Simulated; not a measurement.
# Vibrational modes of RbCaH₃

RbCaH₃ (space group Pm3̄m, No. 221). The arrows show how the atoms move in three of the vibrations at the zone centre; half a period later all arrows turn round. Modes computed with LDA by density-functional perturbation theory on 2 × 2 × 2 wavevectors (a plane-wave cutoff of 844 eV and 6 × 6 × 6 k-points), at the computed lattice constants.

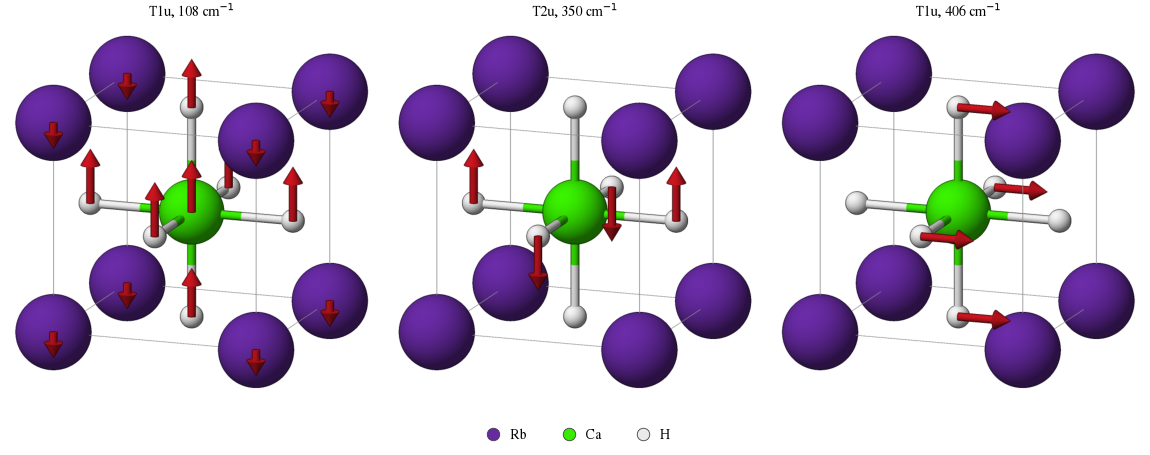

- The T1u mode at 108 cm⁻¹ is threefold, so the motion can also point elsewhere; in it Ca has 62 % of the kinetic energy.
- The T2u mode at 350 cm⁻¹ is threefold, so the motion can also point elsewhere; in it only H atoms move. It absorbs no infrared light.
- The T1u mode at 406 cm⁻¹ is threefold, so the motion can also point elsewhere; in it H has 95 % of the kinetic energy.
- For polar vibrations these are the transverse frequencies; the longitudinal partner, which the crystal's own electric field lifts, lies higher.

Run time: 1.8 min on 4 threads of Arm Neoverse V2, shared host (DFPT phonons, LDA, RbCaH3, 5 atoms, k-mesh 6×6×6, cutoff 843.6 eV, q-mesh 2×2×2).
